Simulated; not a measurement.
**C₂H₈OSi₂: inputs that go wrong**

Aim: try 3 inputs for C₂H₈OSi₂ as typed, read how each ends, and find what has to change.

Method: the settings change from run to run; program: unnamed code, Gaussian basis.

### 1 The molecule

The geometry comes from an earlier relaxation with PBE0-D4 in a triple-zeta def2 set; it is a stationary point, not always the lowest conformer.

13 atoms, charge 0, spin multiplicity 1.

Atoms are counted from 1 here; the program's logs count them from 0.

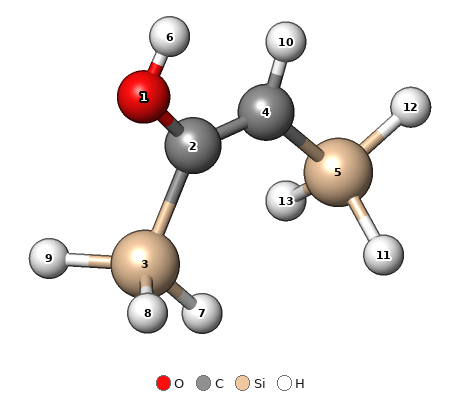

The geometry (oxygen red, carbon grey, silicon light orange, hydrogen white); atoms are numbered from 1 in the order of the file.

### 2 Input 1

File in.yaml:

```yaml
crystal:
  periodic: [false, false, false]
  atoms:
    - {symbol: O, position_ang: [-1.038794, 4.670380, 2.344265]}
    - {symbol: C, position_ang: [-0.396264, 1.781020, 1.119414]}
    - {symbol: Si, position_ang: [1.531818, -0.407666, 3.833291]}
    - {symbol: C, position_ang: [-1.040413, 1.387153, -1.734649]}
    - {symbol: Si, position_ang: [-0.217833, -2.896124, -3.347986]}
    - {symbol: H, position_ang: [-2.513874, 5.637053, 0.478650]}
    - {symbol: H, position_ang: [2.389643, -3.349601, 2.260323]}
    - {symbol: H, position_ang: [4.114639, 1.220259, 4.652384]}
    - {symbol: H, position_ang: [-0.494625, -0.830265, 6.260826]}
    - {symbol: H, position_ang: [-2.213243, 2.375559, -3.132344]}
    - {symbol: H, position_ang: [3.391634, -3.043910, -3.594825]}
    - {symbol: H, position_ang: [-1.358169, -2.687928, -6.611740]}
    - {symbol: H, position_ang: [-1.254165, -5.139948, -1.752929]}
basis:
  gaussian: {orbitals: aug-cc-pVDZ, fitting: {mean_field: cc-pVTZ-jkfit}}
total_charge: 1
magnetization: {spin_polarized: true, initial_magnetization: 1}
hamiltonian: {xc: {name: B2GP-PLYP}}
accuracy: high
output: {forces: true}
```

Command:

```
$ dft run in.yaml --threads 4 --pin off --events-out ev --progress --plain --max-ram 10444MiB
```

Output:

```text
Functional definition: B2GP-PLYP
  name "B2GP-PLYP"
  cite "Karton, Tarnopolsky, Lamère, Schatz & Martin, J. Phys. Chem. A 112, 12868 (2008) doi:10.1021/jp801805p"
  cite "Becke, Phys. Rev. A 38, 3098 (1988) doi:10.1103/PhysRevA.38.3098"
  cite "Lee, Yang & Parr, Phys. Rev. B 37, 785 (1988) doi:10.1103/PhysRevB.37.785"
  parameter a = 0.65
  parameter c = 0.36
  exchange = (1 - a)*b88_x + a*exact_x
  correlation = (1 - c)*lyp_c + c*(mp2_os + mp2_ss)
719 factors; integrals over basis functions are off by at most 4.3e-1 eV
mean field evaluation 1: about -19851.4682 eV, gradient 7.4e1 eV
mean field evaluation 2: about -19851.4676 eV, gradient 7.4e1 eV
mean field evaluation 4: about -19635.7242 eV, gradient 1.1e2 eV
mean field evaluation 8: about -19911.2631 eV, gradient 1.4e1 eV
mean field evaluation 16: about -19935.2612 eV, gradient 6.1e-1 eV
mean field evaluation 32: about -19935.4021 eV, gradient 4.7e-3 eV
mean field evaluation 64: about -19936.1987 eV, gradient 5.3e-1 eV
mean field evaluation 96: about -19935.6485 eV, gradient 3.8e0 eV
mean field evaluation 128: about -19936.6269 eV, gradient 1.4e-4 eV
Error: SIGTERM received: run cancelled behind 133 evaluations of the mean field
```

It took 91 s on 4 threads of Intel Xeon 6975P-C, shared host.

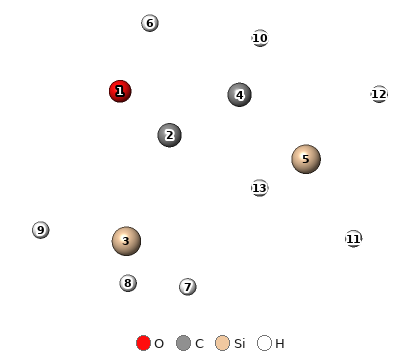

The geometry of this input.

Diagnosis: Time ran out. The geometry is stretched to more than twice its size. The shortest distance is 2.08 Å (C4–H10), against 0.97 Å in the relaxed molecule. It also asks for charge 1 and multiplicity 2, another species or state than the molecule above. Its coordinates are also moved off the relaxed structure. Cure: use the relaxed coordinates, and set charge and spin to those of the species named.

### 3 Input 2

File in.yaml:

```yaml
crystal:
  periodic: [false, false, false]
  atoms:
    - {symbol: O, position_ang: [-0.584485, 2.107316, 0.904636]}
    - {symbol: C, position_ang: [-0.232262, 0.888622, 0.418264]}
    - {symbol: Si, position_ang: [0.710678, -0.111525, 1.707032]}
    - {symbol: C, position_ang: [-0.526423, 0.470324, -0.820220]}
    - {symbol: Si, position_ang: [-0.096970, -1.166476, -1.586090]}
    - {symbol: H, position_ang: [-1.064929, 2.597255, 0.225150]}
    - {symbol: H, position_ang: [1.063187, -1.424268, 1.112865]}
    - {symbol: H, position_ang: [1.943586, 0.617313, 2.096767]}
    - {symbol: H, position_ang: [-0.143358, -0.309109, 2.904834]}
    - {symbol: H, position_ang: [-1.081585, 1.163702, -1.459278]}
    - {symbol: H, position_ang: [1.371409, -1.394389, -1.660741]}
    - {symbol: H, position_ang: [-0.637686, -1.159362, -2.971452]}
    - {symbol: H, position_ang: [-0.700762, -2.314204, -0.856865]}
basis:
  gaussian: {orbitals: aug-cc-pVTZ}
magnetization: {spin_polarized: true, initial_magnetization: 2}
hamiltonian: {xc: {name: PBEsol}}
multiplicity: 3
output: {forces: true}
```

The command is unchanged.

Output:

```text
Error: YAML parse error: error: line 21 column 1: unknown field `multiplicity`, expected one of crystal, accuracy, basis, kpoints, hamiltonian, magnetization, projection, total_charge, correlation, batch, efield, external_charges, scf, relax, neb, saddle, md, ramp, phonons, dielectric, real_time, elastic, magnetic_configurations, gw, evaluate, workflow, output, checkpoint, execution
  --> <input>:21:1
   |
19 | magnetization: {spin_polarized: true, initial_magnetization: 2}
20 | hamiltonian: {xc: {name: PBEsol}}
21 | multiplicity: 3
   | ^ unknown field `multiplicity`, expected one of crystal, accuracy, basis, kpoints, hamiltonian, magnetization, projection, total_charge, correlation, batch, efield, external_charges, scf, relax, neb, saddle, md, ramp, phonons, dielectric, real_time, elastic, magnetic_configurations, gw, evaluate, workflow, output, checkpoint, execution
22 | output: {forces: true}
   |
```

It took 0.05 s on 4 threads of Intel Xeon 6975P-C, shared host.

What is wrong: The program refused the input. The input holds a key that doesn't belong there. It also asks for charge 0 and multiplicity 3, another species or state than the molecule above. Cure: remove the key, or spell it as the input reference has it, and set charge and spin to those of the species named.

### 4 Input 3

File in.yaml:

```yaml
crystal:
  periodic: [false, false, false]
  atoms:
    - {symbol: O, position_ang: [-1.285867, 4.636096, 1.990200]}
    - {symbol: C, position_ang: [-0.510975, 1.954969, 0.920181]}
    - {symbol: Si, position_ang: [1.563491, -0.245355, 3.755470]}
    - {symbol: C, position_ang: [-1.158131, 1.034712, -1.804484]}
    - {symbol: Si, position_ang: [-0.213335, -2.566247, -3.489398]}
    - {symbol: H, position_ang: [-2.342845, 5.713961, 0.495329]}
    - {symbol: H, position_ang: [2.339011, -3.133389, 2.448303]}
    - {symbol: H, position_ang: [4.275890, 1.358089, 4.612887]}
    - {symbol: H, position_ang: [-0.315387, -0.680040, 6.390634]}
    - {symbol: H, position_ang: [-2.379488, 2.560144, -3.210411]}
    - {symbol: H, position_ang: [3.017100, -3.067657, -3.653631]}
    - {symbol: H, position_ang: [-1.402909, -2.550596, -6.537194]}
    - {symbol: H, position_ang: [-1.541676, -5.091250, -1.885104]}
basis:
  gaussian: {orbitals: aug-pcseg-2, final_grid: {core_spheres: 8, valence_spheres: 7, degree: 23}}
total_charge: 1
magnetization: {spin_polarized: true, initial_magnetization: 1}
hamiltonian: {xc: {name: revPBE0}}
```

Same command.

Output:

```text
Functional definition: revPBE0
  name "revPBE0"
  cite "Zhang & Yang, Phys. Rev. Lett. 80, 890 (1998) doi:10.1103/PhysRevLett.80.890"
  cite "Adamo & Barone, J. Chem. Phys. 110, 6158 (1999) doi:10.1063/1.478522"
  cite "Perdew, Burke & Ernzerhof, Phys. Rev. Lett. 77, 3865 (1996) doi:10.1103/PhysRevLett.77.3865"
  parameter a = 0.25
  parameter kappa = 1.245
  parameter beta = 0.06672455060314922
  exchange = (1 - a)*pbe_x(kappa = kappa, mu = beta*pi^2/3) + a*exact_x
  correlation = pbe_c(beta = beta)
1779 factors; their error is unknown
mean field evaluation 1: about -19710.8179 eV, gradient 1.3e2 eV
mean field evaluation 2: about -18808.1803 eV, gradient 1.4e2 eV
mean field evaluation 4: about -19292.4919 eV, gradient 2.0e2 eV
mean field evaluation 8: about -19926.4272 eV, gradient 2.3e1 eV
mean field evaluation 16: about -19950.9451 eV, gradient 1.3e0 eV
mean field evaluation 32: about -19951.2386 eV, gradient 2.6e-5 eV
mean field evaluation 64: about -19951.6130 eV, gradient 2.0e-1 eV
mean field evaluation 96: about -19951.7674 eV, gradient 1.9e-4 eV
Error: SIGTERM received: run cancelled behind 98 evaluations of the mean field
```

Wall time 91 s (4 threads of Intel Xeon 6975P-C, shared host).

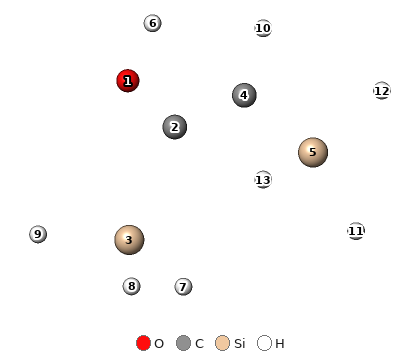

The geometry of this input.

**Diagnosis.** Time ran out. The geometry is stretched to more than twice its size. The shortest distance is 2.12 Å (O1–H6), against 0.97 Å in the relaxed molecule. It also asks for charge 1 and multiplicity 2, another species or state than the molecule above. Fix: use the relaxed coordinates, and set charge and spin to those of the species named.

### 5 Summary

```
input                  level    ended                                                  cause    time
    1  B2GP-PLYP/aug-cc-pVDZ  timeout  the geometry is stretched to more than twice its size    91 s
    2     PBEsol/aug-cc-pVTZ  refused        the input holds a key that doesn't belong there  0.05 s
    3    revPBE0/aug-pcseg-2  timeout  the geometry is stretched to more than twice its size    91 s
```

**Reading.** 2 timeout, 1 refused. A refusal costs next to no computing time.
